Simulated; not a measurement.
## Ga_Li (+2) in a 54-atom cell of LiF (Fm-3m)

Wanted: the geometry of Ga_Li at charge +2 in LiF (Fm-3m), and the states that it brings. We take a cell of 54 host atoms with 1 Li taken out and 1 Ga put in.

Program: an electronic-structure code. Level of theory: plane-wave PAW DFT, PBEsol; relaxation and single points of a defect supercell at fixed charge in a uniform background. Results are calculated unless marked as measured.

## Step 1: Set-up

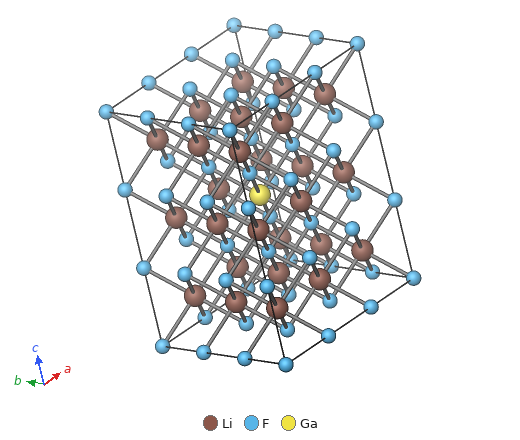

The cell as given, slightly off an axis (lithium brown, fluorine blue, gallium yellow). Bonds to atoms that aren't drawn are left out. Some periodic images of atoms are drawn too.

The cell holds 54 atoms: 26 Li, 27 F and 1 Ga. Cell: a = 8.499 Å, b = 8.499 Å, c = 8.499 Å, α = 60.0°, β = 60.0°, γ = 60.0°. It derives from LiF (space group Fm-3m). Nearest the centre at fractional (0.667, 0.667, 0.333): Ga51 at 0.00 Å, F32 at 2.00 Å, F34 at 2.00 Å, F28 at 2.00 Å, F44 at 2.00 Å, F46 at 2.00 Å, F50 at 2.00 Å, Li35 at 2.83 Å. The cell carries charge +2.

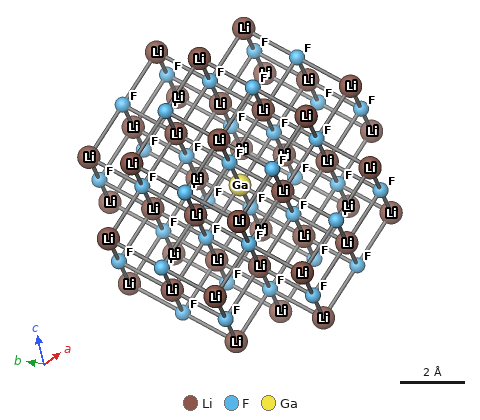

The atoms within 5 Å of the centre.

Screening for the image-charge correction: ε∞ = 2.09, ε0 = 9.46, from a response run on this crystal (DFPT, PBEsol) at that run's own cell.

The cell's shortest repeat is 8.5 Å.

## Step 2: Relaxing the atoms, PBEsol

Random displacements of about 0.05 Å break the site symmetry at the start, so that the relaxation can reach a distorted minimum if there is one. Forces are taken at one point at (¼, ¼, ¼). The cell holds 2 electrons fewer than the neutral one, with a uniform background that keeps it neutral on the whole.

qp2.relax/input.yaml reads:

```yaml
crystal:
  lattice:
    - [0.0, 6.00988155, 6.00988155]
    - [6.00988155, 0.0, 6.00988155]
    - [6.00988155, 6.00988155, 0.0]
  atoms:
    - { symbol: Li, position: [0.0, 0.0, 0.0] }
    - { symbol: F, position: [0.16666667, 0.16666667, 0.16666667] }
    - { symbol: Li, position: [0.0, 0.0, 0.33333333] }
    - { symbol: F, position: [0.16666667, 0.16666667, 0.5] }
    - { symbol: Li, position: [0.0, 0.0, 0.66666667] }
    - { symbol: F, position: [0.16666667, 0.16666667, 0.83333333] }
    - { symbol: Li, position: [0.0, 0.33333333, 0.0] }
    - { symbol: F, position: [0.16666667, 0.5, 0.16666667] }
    - { symbol: Li, position: [0.0, 0.33333333, 0.33333333] }
    - { symbol: F, position: [0.16666667, 0.5, 0.5] }
    - { symbol: Li, position: [0.0, 0.33333333, 0.66666667] }
    - { symbol: F, position: [0.16666667, 0.5, 0.83333333] }
    - { symbol: Li, position: [0.0, 0.66666667, 0.0] }
    - { symbol: F, position: [0.16666667, 0.83333333, 0.16666667] }
    - { symbol: Li, position: [0.0, 0.66666667, 0.33333333] }
    - { symbol: F, position: [0.16666667, 0.83333333, 0.5] }
    - { symbol: Li, position: [0.0, 0.66666667, 0.66666667] }
    - { symbol: F, position: [0.16666667, 0.83333333, 0.83333333] }
    - { symbol: Li, position: [0.33333333, 0.0, 0.0] }
    - { symbol: F, position: [0.5, 0.16666667, 0.16666667] }
    - { symbol: Li, position: [0.33333333, 0.0, 0.33333333] }
    - { symbol: F, position: [0.5, 0.16666667, 0.5] }
    - { symbol: Li, position: [0.33333333, 0.0, 0.66666667] }
    - { symbol: F, position: [0.5, 0.16666667, 0.83333333] }
    - { symbol: Li, position: [0.33333333, 0.33333333, 0.0] }
    - { symbol: F, position: [0.5, 0.5, 0.16666667] }
    - { symbol: Li, position: [0.33333333, 0.33333333, 0.33333333] }
    - { symbol: F, position: [0.5, 0.5, 0.5] }
    - { symbol: Li, position: [0.33333333, 0.33333333, 0.66666667] }
    - { symbol: F, position: [0.5, 0.5, 0.83333333] }
    - { symbol: Li, position: [0.33333333, 0.66666667, 0.0] }
    - { symbol: F, position: [0.5, 0.83333333, 0.16666667] }
    - { symbol: Li, position: [0.33333333, 0.66666667, 0.33333333] }
    - { symbol: F, position: [0.5, 0.83333333, 0.5] }
    - { symbol: Li, position: [0.33333333, 0.66666667, 0.66666667] }
    - { symbol: F, position: [0.5, 0.83333333, 0.83333333] }
    - { symbol: Li, position: [0.66666667, 0.0, 0.0] }
    - { symbol: F, position: [0.83333333, 0.16666667, 0.16666667] }
    - { symbol: Li, position: [0.66666667, 0.0, 0.33333333] }
    - { symbol: F, position: [0.83333333, 0.16666667, 0.5] }
    - { symbol: Li, position: [0.66666667, 0.0, 0.66666667] }
    - { symbol: F, position: [0.83333333, 0.16666667, 0.83333333] }
    - { symbol: Li, position: [0.66666667, 0.33333333, 0.0] }
    - { symbol: F, position: [0.83333333, 0.5, 0.16666667] }
    - { symbol: Li, position: [0.66666667, 0.33333333, 0.33333333] }
    - { symbol: F, position: [0.83333333, 0.5, 0.5] }
    - { symbol: Li, position: [0.66666667, 0.33333333, 0.66666667] }
    - { symbol: F, position: [0.83333333, 0.5, 0.83333333] }
    - { symbol: Li, position: [0.66666667, 0.66666667, 0.0] }
    - { symbol: F, position: [0.83333333, 0.83333333, 0.16666667] }
    - { symbol: Ga, position: [0.66666667, 0.66666667, 0.33333333] }
    - { symbol: F, position: [0.83333333, 0.83333333, 0.5] }
    - { symbol: Li, position: [0.66666667, 0.66666667, 0.66666667] }
    - { symbol: F, position: [0.83333333, 0.83333333, 0.83333333] }
  host:
    repeats: [3, 3, 3]
    atoms:
      - { symbol: Li, position: [0.0, 0.0, 0.0] }
      - { symbol: F, position: [0.5, 0.5, 0.5] }
total_charge: 2
basis:
  ecutwfc: 420
  xc_grid: 2
hamiltonian:
  xc: pbesol
  pseudopotentials: { kind: paw, paw: { folder: soft_1 }, xc_functional: pbe }
kpoints:
  mp_grid: { grid: [1, 1, 1], shift: [0.25, 0.25, 0.25] }
scf:
  occupations: { method: fixed }
  max_iter: 60
output:
  forces: true
  charged_corrections:
    epsilon: 2.09
    static_epsilon: 9.46
    defect_position: [0.666667, 0.666667, 0.333333]
relax:
  f_tol: 0.02
  max_steps: 80
  random_displacement: { amplitude: 0.05, seed: 9423 }
checkpoint:
  write: "../qp2.relax.run"
  compress: false
  write_wavefunctions: true
  write_every: 100000
```

Run with:

```sh
> dft run input.yaml --threads 4 --pin off --max-ram 7536MiB --backend cpu --events-out ev --progress --plain --runs-dir out
```

Numbers of over 12 decimals in the logs are rounded to 6 here.

Log:

```text
[... repeated set-up lines and file paths are left out, and long positions are rounded to six places ...]
Engine: dft, aarch64-unknown-linux-gnu
Pseudopotentials: kind: paw
Pseudopotential: Li, paw, valence charge 3, recommended cutoff 420 eV (normal), soft_1/Li.paw
Pseudopotential: F, paw, valence charge 7, recommended cutoff 420 eV (normal), soft_1/F.paw
Pseudopotential: Ga, paw, valence charge 13, recommended cutoff 420 eV (normal), soft_1/Ga.paw
Functional definition: PBEsol
  exchange = pbesol_x
  correlation = pbesol_c
Crystal: 54 atoms, lattice volume = 434.138 Å³
Basis set: ecut = 420 eV, 8441 PW (Γ), exchange–correlation on 120×120×120 points (8 copies of the dense FFT grid, shifted against one another)
Bands: 193, of which v1, the nominal top of the filled ones, is band 139 counted from 1 (138 counted from 0)
Symmetry: 1 space group operations
k-points: 1
Non-local potential: Li, projectors of the file, l = 0: 3, l = 1: 2, l = 2: 1
Non-local potential: F, projectors of the file, l = 0: 2, l = 1: 2, l = 2: 1
Non-local potential: Ga, projectors of the file, l = 0: 2, l = 1: 2, l = 2: 3, l = 3: 1
PAW form: soft (Blöchl's): semilocal exchange-correlation on the pseudo side does not see the compensation charge
PAW frozen core: F, regenerated for the run's functional, and the local potential with it (the file was generated under x = pbe(κ = 0.804, μ = 0.219515), c = pbe(β = 0.066725))
PAW frozen core: Ga, regenerated for the run's functional, and the local potential with it (the file was generated under x = pbe(κ = 0.804, μ = 0.219515), c = pbe(β = 0.066725))
PAW one-centre angular grid: Li, 110 points (default); XC on 64 Gauss nodes
PAW one-centre angular grid: F, 110 points (default); XC on 64 Gauss nodes
PAW one-centre angular grid: Ga, 590 points (default); XC on 64 Gauss nodes
Initial density: superposition of atomic densities (chi_scale 0.1, normalization cell, long waves kept (reshape's long-wave potential 0.58 eV rms))
Initial wavefunctions: pseudopotential atomic-orbital guess
Functional: x = pbesol(κ = 0.804, μ = 0.123457), c = pbesol(β = 0.046)
SCF iter   1: F=—  HF=-30725.766168 eV  |F-HF|=—  |Δ(HF+E_count)|=         —  Δρ=9.63e-2  dr2=2.16e1  ethr=3.10e-3  ⟨swp⟩=4.0  Hψ=576  notcnv=0  defer=50
preconditioner: auto → Resta (q_TF=auto, 2.533 Å⁻¹)  ε∞=2.8  [insulator: Δε(μ)=3.551 eV  Ē_g=20.238 eV  n_scr=112 (ndim 8)  ℏωp=26.8 eV  f_vac=0.000  ε∞_Penn≈2.8]
SCF iter   2: F=—  HF=-30722.933498 eV  |F-HF|=—  |Δ(HF+E_count)|=    2.83e0  Δρ=4.58e-2  dr2=4.68e0  ethr=3.10e-3  ⟨swp⟩=3.0  Hψ=379  notcnv=0  defer=51
SCF iter   3: F=—  HF=-30722.785679 eV  |F-HF|=—  |Δ(HF+E_count)|=   1.48e-1  Δρ=1.82e-2  dr2=1.02e0  ethr=1.68e-3  ⟨swp⟩=3.0  Hψ=319  notcnv=0  defer=50
SCF iter   4: F=—  HF=-30722.636655 eV  |F-HF|=—  |Δ(HF+E_count)|=   1.49e-1  Δρ=4.70e-3  dr2=4.58e-2  ethr=3.69e-4  ⟨swp⟩=3.0  Hψ=258  notcnv=0  defer=52
SCF iter   5: F=—  HF=-30722.678406 eV  |F-HF|=—  |Δ(HF+E_count)|=   4.18e-2  Δρ=3.01e-3  dr2=2.28e-2  ethr=1.65e-5  ⟨swp⟩=3.0  Hψ=315  notcnv=0  defer=52
SCF iter   6: F=—  HF=-30722.672381 eV  |F-HF|=—  |Δ(HF+E_count)|=   6.03e-3  Δρ=5.91e-4  dr2=5.42e-4  ethr=8.21e-6  ⟨swp⟩=3.0  Hψ=254  notcnv=0  defer=52
SCF iter   7: F=—  HF=-30722.673227 eV  |F-HF|=—  |Δ(HF+E_count)|=   8.47e-4  Δρ=1.31e-4  dr2=6.31e-5  ethr=1.95e-7  ⟨swp⟩=2.0  Hψ=255  notcnv=0  defer=51
SCF iter   8: F=—  HF=-30722.673300 eV  |F-HF|=—  |Δ(HF+E_count)|=   7.27e-5  Δρ=1.51e-4  dr2=5.36e-5  ethr=3.60e-9  ⟨swp⟩=4.0  Hψ=498  notcnv=0
SCF iter   9: F=-30722.673283 eV  HF=-30722.673284 eV  |F-HF|=7.94e-7  |Δ(HF+E_count)|=   1.59e-5  Δρ=2.06e-5  dr2=1.24e-6  ethr=3.60e-9  ⟨swp⟩=2.0  Hψ=534  notcnv=0
SCF 1 converged in 9 iterations: F = -30722.673283 eV  dr2 = 1.24e-6
  greatest PAW one-centre occupation: 1.000 electrons in one spin orbital (limit 2), on the Li atom at site 30 (counted from 0), in its partial waves of l = 0
relax step   1: F+E_penalty+E_count = -30722.67328347 eV  Δ(F+E_penalty+E_count) = +0.000e0 eV  max|allowed force component| = 2.349e0 eV/Å  Δτ_max = 0.0000 Å  (9 SCF iters, dr2 threshold 1.00e-5 eV, accepted)
[... the SCF cycles and remarks between the steps are left out from here to the last step ...]
relax step   2: F+E_penalty+E_count = -30724.38483869 eV  Δ(F+E_penalty+E_count) = -1.712e0 eV  max|allowed force component| = 1.413e0 eV/Å  Δτ_max = 0.0809 Å  (6 SCF iters, dr2 threshold 1.00e-4 eV, accepted)
relax step   3: F+E_penalty+E_count = -30725.08410390 eV  Δ(F+E_penalty+E_count) = -6.993e-1 eV  max|allowed force component| = 4.299e-1 eV/Å  Δτ_max = 0.1013 Å  (6 SCF iters, dr2 threshold 1.00e-4 eV, accepted)
relax step   4: F+E_penalty+E_count = -30725.13062805 eV  Δ(F+E_penalty+E_count) = -4.652e-2 eV  max|allowed force component| = 3.864e-2 eV/Å  Δτ_max = 0.0478 Å  (6 SCF iters, dr2 threshold 1.71e-5 eV, accepted)
SCF iter   1: F=—  HF=-30725.130584 eV  |F-HF|=—  |Δ(HF+E_count)|=         —  Δρ=4.42e-4  dr2=2.39e-4  ethr=1.23e-6  ⟨swp⟩=4.0  Hψ=373  notcnv=0  defer=52
SCF iter   2: F=—  HF=-30725.130623 eV  |F-HF|=—  |Δ(HF+E_count)|=   3.93e-5  Δρ=2.13e-4  dr2=5.96e-5  ethr=8.58e-8  ⟨swp⟩=2.0  Hψ=206  notcnv=0  defer=47
SCF iter   3: F=—  HF=-30725.131099 eV  |F-HF|=—  |Δ(HF+E_count)|=   4.76e-4  Δρ=5.20e-5  dr2=7.20e-6  ethr=2.14e-8  ⟨swp⟩=2.0  Hψ=213  notcnv=0  defer=45
SCF iter   4: F=—  HF=-30725.131099 eV  |F-HF|=—  |Δ(HF+E_count)|=   7.95e-7  Δρ=1.22e-5  dr2=5.31e-7  ethr=2.59e-9  ⟨swp⟩=2.0  Hψ=261  notcnv=0  defer=45
SCF iter   5: F=-30725.131099 eV  HF=-30725.131099 eV  |F-HF|=3.05e-8  |Δ(HF+E_count)|=   2.21e-9  Δρ=3.19e-6  dr2=3.47e-8  ethr=3.60e-11  ⟨swp⟩=4.0  Hψ=525  notcnv=0
SCF 5 converged in 5 iterations: F = -30725.131099 eV  dr2 = 3.47e-8
relax step   5: F+E_penalty+E_count = -30725.13109857 eV  Δ(F+E_penalty+E_count) = -4.705e-4 eV  max|allowed force component| = 5.680e-3 eV/Å  Δτ_max = 0.0033 Å  (5 SCF iters, accepted)
NSCF: frozen V_eff on 1 k-points
the band table was solved once a step of the walk had ended and its energy, with any forces and stress, was formed, with the checks that follow a solve (911 applications of the Hamiltonian). They found nothing against the state; [...]
SCF converged after 5 iterations
Free energy (F): -30725.131099 eV
Harris-Foulkes:  -30725.131099 eV  (|F-HF|=3.05e-8)
Internal energy: -30725.131099 eV  (E = F + TS)
E sigma→0 (E₀):  -30725.131099 eV
Fermi energy:    1.436999 eV
--- Per-component energies (eV) ---
  E_band       = -3089.628274
  E_kinetic    = 5899.965469
  E_local      = -19275.076302  (includes V_loc(G=0)·N_el)
  E_nonlocal   = 1772.192790
  E_hartree    = 7176.643653
  E_xc         = -2353.665384
  E_vxc        = -3015.667476  (∫ρ·V_xc dr)
  E_paw        = -7905.173984  (= ΣΔE_a)
  E_vpaw       = -2824.364628  (= ΣTr[D̂ρ^β])
  E_aug_tail   = 0.025201  (compensation charges beyond the density's cutoff)
  E_ewald      = -16042.051472
  E_core_change = 2.008931  (= ΣΔE_core)
  E_smearing   = -0.000000  (= −TS)
  E_closure    = 0.000000  (closes the sum)
  E_deformation_potential = 32.202054  (in the stress; not in F)
  Σ components = -30725.131099   (vs F -30725.131099, Δ=0.00e0)
--- Forces (eV/Å), atoms counted from 1 ---
  atom   1  Li    -0.00188053     0.00189733     0.00226085
  atom   2  F      0.00176154    -0.00009206     0.00111575
  [... 25 atoms left out ...]
  atom  28  F     -0.00047335    -0.00085600     0.00269437
  [... 3 atoms left out ...]
  atom  32  F      0.00080609     0.00568004    -0.00033868
  [... 1 atom left out ...]
  atom  34  F     -0.00220647    -0.00163626     0.00024952
  atom  35  Li    -0.00044340     0.00255113    -0.00042296
  [... 8 atoms left out ...]
  atom  44  F      0.00295223    -0.00111571     0.00113210
  [... 1 atom left out ...]
  atom  46  F      0.00108820    -0.00452432     0.00184385
  atom  47  Li    -0.00121456     0.00076038    -0.00101026
  [... 2 atoms left out ...]
  atom  50  F      0.00132367    -0.00201258    -0.00279262
  atom  51  Ga     0.00079885    -0.00001765    -0.00217171
  [... 1 atom left out ...]
  atom  53  Li     0.00054334    -0.00012367     0.00185825
  [... 1 atom left out ...]
  max |Σ_I F_I| component: 2.74e-5 eV/Å
--- Charged-cell corrections in eV (Makov–Payne, q = +2.000 e, ε = 9.460) ---
  F (periodic)     = -30725.131099  (uncorrected; the corrections below are reported, never added to it)
  E_corr1          = +1.161237  (monopole, q²α_M/2εL)
  F Makov-Payne    = -30723.969861  (F + E_corr1; no measured alignment; for a localised charge, not one spread in a band: unchecked)
  no potential alignment in this run, which stands beside a crystal: run the host's input off dft write-host-input, and read the two finished runs by dft place-levels (neither reads a slab, a wire or a sheet, whose cell leaves a vacuum)
--- Band table (eV) ---
  k-point 0: bands = ["-38.6595", "-38.6438", "-38.6401", "-38.6399", [... 185 left out ...] "18.6808", "18.7628", "18.7645", "18.8374"]
--- Relaxed structure (5 steps of the walk, 5 accepted, 0 SCFs on fresh bases) ---
  F+E_penalty+E_count = -30725.13109857 eV   max|allowed force component| = 5.680e-3 eV/Å
  atoms:
    - { symbol: Li, position: [0.005426, 0.006195, -0.006768] }
    - { symbol: F, position: [0.166616, 0.167068, 0.164195] }
    [... 25 atoms left out ...]
    - { symbol: F, position: [0.508821, 0.509229, 0.489889] }
    [... 3 atoms left out ...]
    - { symbol: F, position: [0.508874, 0.824707, 0.174353] }
    [... 1 atom left out ...]
    - { symbol: F, position: [0.509106, 0.824806, 0.490068] }
    - { symbol: Li, position: [0.317922, 0.667181, 0.680783] }
    [... 8 atoms left out ...]
    - { symbol: F, position: [0.824305, 0.509135, 0.174446] }
    [... 1 atom left out ...]
    - { symbol: F, position: [0.824508, 0.509251, 0.490127] }
    - { symbol: Li, position: [0.666528, 0.318511, 0.680909] }
    [... 2 atoms left out ...]
    - { symbol: F, position: [0.824599, 0.824761, 0.174607] }
    - { symbol: Ga, position: [0.666711, 0.667004, 0.332226] }
    [... 1 atom left out ...]
    - { symbol: Li, position: [0.666605, 0.667129, 0.680888] }
    [... 1 atom left out ...]
```

Wall time 20 s (4 threads of Arm Neoverse V1, shared host); peak memory 0.84 GiB; 72 s of CPU time.

The steps of the relaxation:

```csv
step,energy less that of the first step (eV),largest force component (eV/Å)
1,0.0000,2.3488
2,-1.7116,1.4134
3,-2.4108,0.4299
4,-2.4573,0.0386
5,-2.4578,0.0057
```

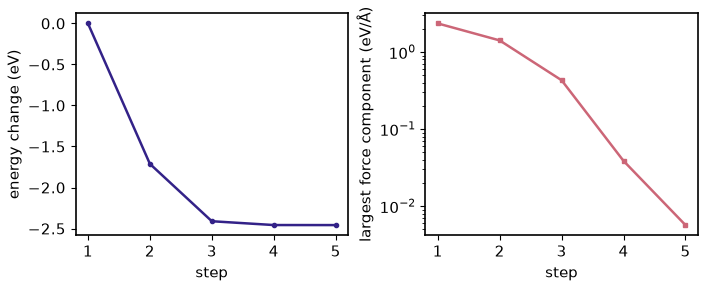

Energy and largest force along the relaxation.

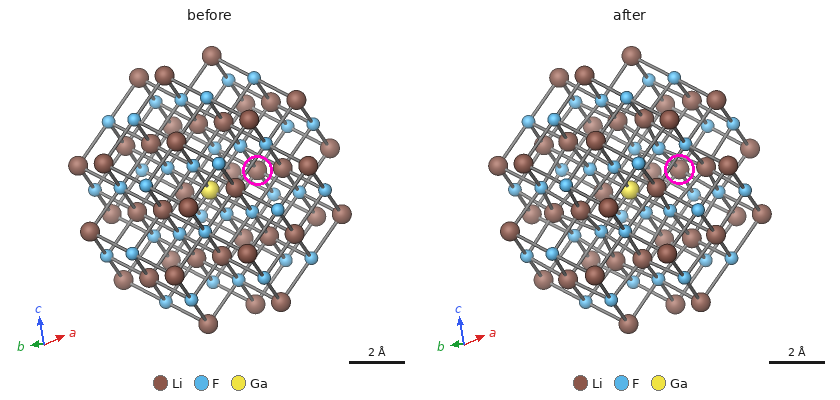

Before and after: the atoms that start within 5 Å of the centre. Li15, which moves most, is ringed if it is among them.

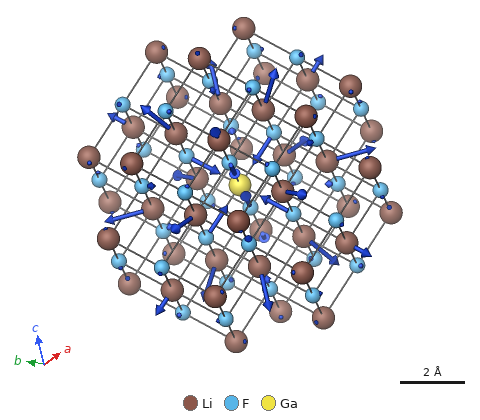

Displacements in the relaxation from the typed sites near the centre, exaggerated, the mean shift taken out; the longest in the cell stands for 0.13 Å.

The atoms that moved most (Å, from the sites as typed, ahead of the random displacement, the mean shift of all atoms taken out):

```csv
atom,dx,dy,dz,length
Li15,0.001,0.092,0.093,0.131
Li45,-0.092,-0.001,-0.093,0.130
Li9,-0.092,0.093,0.000,0.130
Li13,-0.092,0.000,0.093,0.130
Li53,0.092,0.092,0.000,0.130
Li39,0.092,0.001,0.092,0.130
Li33,-0.001,-0.092,-0.092,0.130
Li49,-0.091,-0.093,-0.001,0.130
```

The largest force component ends at 0.0057 eV/Å, within the tolerance of 0.02 eV/Å. The energy fell by 2.46 eV, counted from the randomly displaced start.

Neighbours of Ga51 at the end:

```csv
atom,distance (Å)
F34,1.897
F50,1.897
F44,1.897
F28,1.897
F46,1.897
F32,1.897
Li9,2.963
Li47,2.963
Li13,2.963
Li49,2.963
Li37,2.963
Li15,2.963
Li45,2.963
Li21,2.963
Li53,2.963
Li35,2.963
```

(Part 1 of 2 ends here.)

[Logs are printed without paths, hosts, clocks, repeated set-up lines and the standing remarks that a program may print on its own settings, such as how far it seeks lower states.]

[Hosts, paths, dates, database ids (printed as entryN), source tags and the programs' standing remarks are cut or masked in the printed files.]

[A defect's name tells the site on which it was built; relaxed atoms can leave that site.]

[For some hosts the program warned that the k-mesh of the response run may be too coarse for force constants and the static dielectric constant; such warnings are not shown here.]
